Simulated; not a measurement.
# How fast a defect catches a hole: V_O in SiO₂

An O vacancy (V_O) in SiO₂ (P3₁21), in a supercell of 72 atoms. It takes up a hole and goes from charge 0 to +1, without light: the energy goes into the lattice (PBE curves).

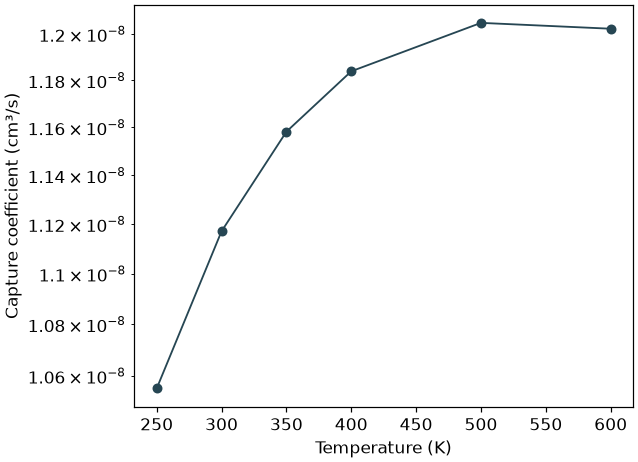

At 300 K the coefficient is 1.1 × 10⁻⁸ cm³/s. With 1 × 10¹⁵ such defects per cm³ a free hole would last about 9.0 × 10⁻⁸ s if nothing else caught it; capture with light isn't counted. From 250 to 600 K it changes by a factor of 1.1. Only one effective coordinate of the defect is counted, no long-range polar vibration of the host. In PBE each capture sets 0.41 eV free, which goes into vibrations; as the gap is too small there, the true figure may well be larger. Such rates depend exponentially on the curves, so errors of a power of ten or more are common, and a semilocal functional misplaces the level.

Values given without a source come from calculations.

Wall times in the study that this comes from, which may hold more runs than are used here, all on 4 threads of Arm Neoverse V1, shared host:

| run | level | formula | atoms | charge | k-mesh | cutoff | runs | wall time |
| --- | --- | --- | --- | --- | --- | --- | --- | --- |
| relaxation of atoms | PBE | Si24O47 | 71 | 0 | 1×1×1 | 420 eV | 1 | 52 s |
| relaxation of atoms | PBE, spin-polarised | Si24O47 | 71 | +1 | 1×1×1 | 420 eV | 1 | 2.5 min |
| relaxation of atoms | PBE | Si24O47 | 71 | +2 | 1×1×1 | 420 eV | 1 | 2.3 min |
| relaxation of atoms | PBE | SiO2 | 18 | 0 | 2×2×1 | 420 eV | 1 | 1.4 s |
| SCF, from a saved state | PBE | Si24O47 | 71 | 0 | 1×1×1 | 420 eV | 12 | 4.2 to 10 s each |
| SCF and fields at the nuclei, from a saved state | PBE, spin-polarised | Si24O47 | 71 | +1 | 1×1×1 | 420 eV | 1 | 16 s |
| SCF, from a saved state | PBE | Si24O47 | 71 | +2 | 1×1×1 | 420 eV | 1 | 5.7 s |
| SCF | PBE | SiO2 | 18 | 0 | 2×2×1 | 420 eV | 1 | 1 s |
| SCF and bands | PBE | SiO2 | 9 | 0 | 7×7×5 | 420 eV | 2 | 15 to 17 s each |
| SCF, from a saved state | PBE, spin-polarised | Si24O47 | 71 | +1 | 1×1×1 | 420 eV | 9 | 8.6 to 35 s each |
| SCF | PBE | Si24O47 | 71 | 0 | 1×1×1 | 820 eV | 1 | 33 s |
| SCF, from a saved state | PBE | Si24O47 | 71 | 0 | 1×1×1 | 820 eV | 4 | 31 s each |
| SCF and states at listed k-points, from a saved state | PBE | SiO2 | 9 | 0 | 7×7×5 | 420 eV | 1 | 3.2 s |
| capture-carriers (post-processing) | PBE | Si24O47 | 71 | +1 | – | – | 1 | 0.34 s |

Each time is that of one step. Some steps read the files of earlier runs, which need not all be listed here.
